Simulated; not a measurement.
**Energy of RbCaH₃ along a shift of atoms along one path**

System: RbCaH₃ (P4mm, 5 atoms in the cell).
Method: DFT r2SCAN, scalar-relativistic, plane waves, PAW, no spin polarisation.

The 5 runs differ only in the geometry, by a shift of atoms along one path in a fixed cell. The shift s is measured from run 3: Rb1 moves along the Cartesian direction (0.00, 0.00, −1.00). The structure derives from an entry of the Crystallography Open Database.

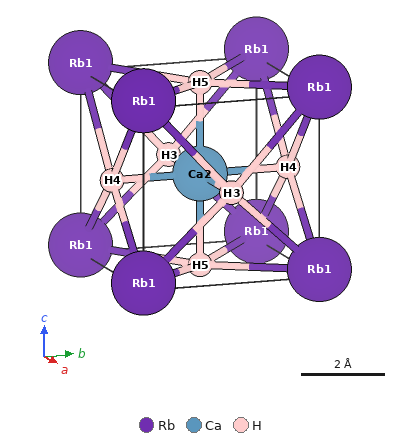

Figure 1. The structure of run 3 (ball-and-stick view of the cell of the calculation, seen slightly off an axis; atoms are numbered from 1 in the order of the input). An atom can appear more than once, as a periodic image.

## Input of run 3
```yaml
crystal:
  lattice:
    - [4.547, 0.0, 0.0]
    - [0.0, 4.547, 0.0]
    - [0.0, 0.0, 4.547]
  atoms:
    - { symbol: Rb, position: [0.0, 0.0, 0.0412359798] }
    - { symbol: Ca, position: [0.5, 0.5, 0.5] }
    - { symbol: H, position: [0.0, 0.5, 0.5] }
    - { symbol: H, position: [0.5, 0.0, 0.5] }
    - { symbol: H, position: [0.5, 0.5, 0.0] }
basis:
  ecutwfc: 500
kpoints:
  mp_grid: { grid: [6, 6, 6] }
hamiltonian:
  xc: r2scan
scf:
  occupations: { method: gaussian, width: 0.05 }
output:
  forces: true
  stress: true
  eigenvalues: true
```

Command:
```bash
dft run input.yaml --threads 1 --pin off --max-ram 2560MiB --backend cpu --events-out ev --progress --plain --runs-dir out
```

Run 2 differs from it as follows:
```diff
-    - { symbol: Rb, position: [0.0, 0.0, 0.0412359798] }
+    - { symbol: Rb, position: [0.0, 0.0, 0.0824719595] }
```

## Results, with one run withheld

```csv
run,shift s of Rb1 (Å),"free energy per atom, from the lowest run given (meV)",pressure (GPa),gap on the mesh (eV),force along the path (eV/Å)
1,−0.2500,21.61,0.02,3.77,0.521
2,−0.1875,?,?,?,?
3,0.0000,3.49,−0.42,3.78,0.211
4,0.0625,1.30,−0.48,3.78,0.139
5,0.1250,0.00,−0.51,3.78,0.069
```

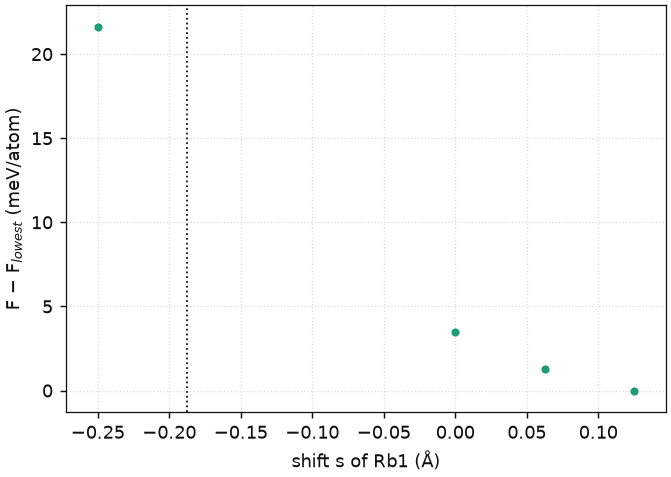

Figure 2. Free energy per atom of the runs given; the dotted line marks run 2.

Estimate the energy of run 2 from the others.

A quadratic polynomial in the coordinate, fitted to the 4 runs given, misses them by at most 0.01 meV per atom. With x = s + 0.0156, it reads F = 4.1938 − 46.479 x + 118.69 x² (meV per atom). At run 2 it gives 15.69 meV per atom, and the run itself gives 15.61. The slope of the fit gives a force −dF/ds of 0.436 eV/Å along the path (summed over the atoms that move), and the printed forces give 0.439 eV/Å. The fit has no minimum inside this range.

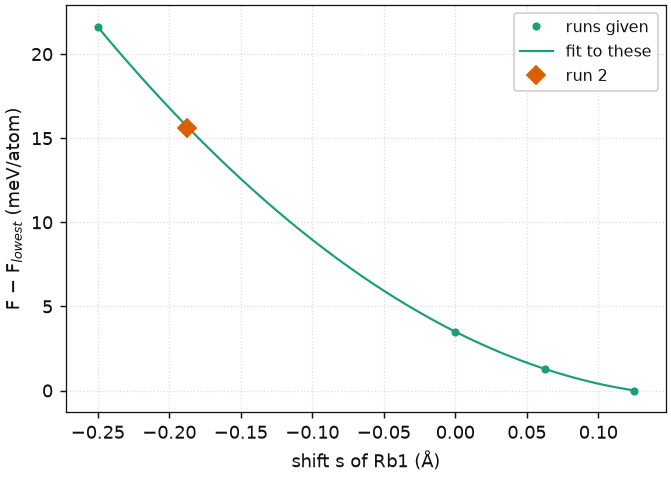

Figure 3. The fit and the withheld run.

## Output, shortened to warnings, some set-up lines, iterations and results (run 2)
```
Basis set: ecut = 500 eV, 2373 PW (Γ), exchange–correlation on 144×144×144 points (64 copies of the dense FFT grid, shifted against one another)
Symmetry: 8 space group operations
k-points: 40 of 216 (time reversal used)
Initial density: superposition of atomic densities (neutral atoms: chi_scale 0, normalization atom), corrected by the library's trained network
[...]
SCF iter   1: F=—  HF=-5149.885098 eV  |F-HF|=—  |Δ(HF+E_count)|=         —  Δρ=4.17e-3  dr2=1.09e-2  dr2_τ=6.32e-3  ethr=1.77e-3  ⟨swp⟩=7.8  Hψ=4355  notcnv=0
SCF iter   2: F=—  HF=-5149.907942 eV  |F-HF|=—  |Δ(HF+E_count)|=   2.28e-2  Δρ=2.14e-3  dr2=2.97e-3  dr2_τ=1.76e-4  ethr=4.96e-5  ⟨swp⟩=3.0  Hψ=1638  notcnv=0  defer=40
SCF iter   3: F=—  HF=-5149.908207 eV  |F-HF|=—  |Δ(HF+E_count)|=   2.65e-4  Δρ=3.23e-4  dr2=5.14e-5  dr2_τ=1.83e-5  ethr=1.35e-5  ⟨swp⟩=2.2  Hψ=1079  notcnv=0
SCF iter   4: F=—  HF=-5149.908269 eV  |F-HF|=—  |Δ(HF+E_count)|=   6.21e-5  Δρ=1.06e-4  dr2=5.76e-6  dr2_τ=5.72e-7  ethr=2.34e-7  ⟨swp⟩=3.0  Hψ=1005  notcnv=0
SCF iter   5: F=—  HF=-5149.908276 eV  |F-HF|=—  |Δ(HF+E_count)|=   6.46e-6  Δρ=1.41e-5  dr2=1.67e-7  dr2_τ=1.28e-8  ethr=2.62e-8  ⟨swp⟩=2.0  Hψ=840  notcnv=0
SCF iter   6: F=-5149.908276 eV  HF=-5149.908276 eV  |F-HF|=2.91e-11  |Δ(HF+E_count)|=   1.83e-8  Δρ=2.81e-6  dr2=5.20e-9  dr2_τ=7.35e-10  ethr=4.55e-10  ⟨swp⟩=6.1  Hψ=2997  …
SCF 1 converged in 6 iterations: F = -5149.908276 eV  dr2 = 5.20e-9
SCF converged after 6 iterations
Free energy (F): -5149.908276 eV
Harris-Foulkes:  -5149.908276 eV  (|F-HF|=2.91e-11)
Internal energy: -5149.908276 eV  (E = F + TS)
E sigma→0 (E₀):  -5149.908276 eV
Fermi energy:    3.589685 eV
--- Per-component energies (eV) ---
  E_band       = -277.462458
  E_kinetic    = 511.329799
  E_local      = -1427.044300  (includes V_loc(G=0)·N_el)
  E_nonlocal   = 239.238834
  E_hartree    = 430.611362
  E_xc         = -289.214185
  E_vxc        = -382.901433  (∫ρ·V_xc dr)
  E_paw        = -3499.975919  (= ΣΔE_a)
  E_vpaw       = -100.573515  (= ΣTr[D̂ρ^β])
  E_aug_tail   = -0.001339  (compensation charges beyond the density's cutoff)
  E_vtau       = 21.267525  (kinetic-family band-sum trace: ∫τ·v_τ [+ j·A + Jᵃ·Aᵃ] dr)
  E_ewald      = -1114.484935
  E_core_change = -0.367593  (= ΣΔE_core)
  E_smearing   = -0.000000  (= −TS)
  E_closure    = 0.000000  (closes the sum)
  Σ components = -5149.908276   (vs F -5149.908276, Δ=0.00e0)
--- Forces (eV/Å), atoms counted from 1 ---
  atom   1  Rb     0.00000000     0.00000000    -0.43921418
  atom   2  Ca    -0.00000000     0.00000000     0.33272874
  atom   3  H      0.00000000     0.00000000     0.00272208
  atom   4  H     -0.00000000     0.00000000     0.00272208
  atom   5  H      0.00000000     0.00000000     0.10107957
  max |Σ_I F_I| component: 3.83e-5 eV/Å
--- Stress (GPa, compression-positive) ---
       -0.089777       0.000000       0.000000
        0.000000      -0.089777       0.000000
        0.000000       0.000000      -0.184721
  P = ⅓ Tr σ = -0.1214 GPa (-1.214 kbar)
```

Timing: 5 timed runs behind this (r2SCAN single point; inputs of 5 atoms) needed 15 s of wall time each, on one thread of Arm Neoverse V1. The hosts were shared with other jobs. The program was a development build.
